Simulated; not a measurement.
# How the atoms sit in ZnSe

Stilleite (ZnSe) (space group F4̄3m, No. 216), a = 5.731 Å. The picture shows the structure after relaxing cell and atoms with PBE.

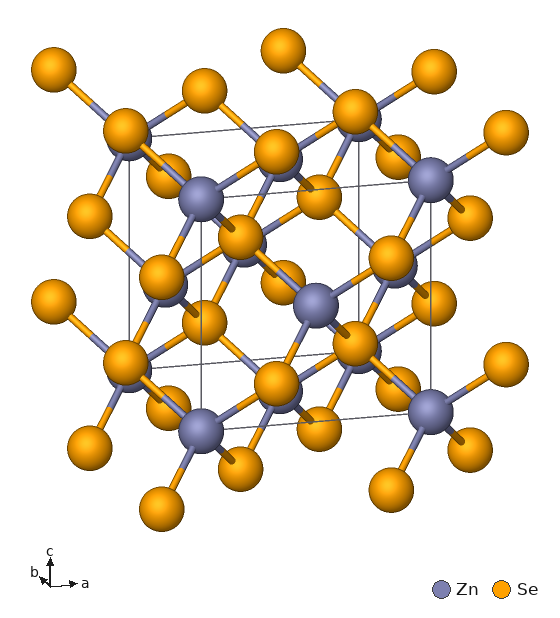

Thin lines mark the conventional cell. Atoms beyond the cell are drawn where they complete the neighbours of those inside.

**How many Se atoms surround each Zn, and how are they arranged?** Four Se, at the corners of a regular tetrahedron, 2.48 Å away.

**And seen from Se: to which atoms is it bound?** To four Zn.

**Which formula do these two numbers give?** Each Zn has 4 bonds to Se and each Se has 4 to Zn, so there is 4/4 = 1 Se for each Zn: ZnSe.

Run time: 14 s on 4 threads of Intel Xeon Platinum 8259CL at 2.50GHz (Skylake/Cascade Lake), shared host (cell relaxation, PBE, ZnSe, 2 atoms, k-mesh 8×8×8, cutoff 1170.1 eV).
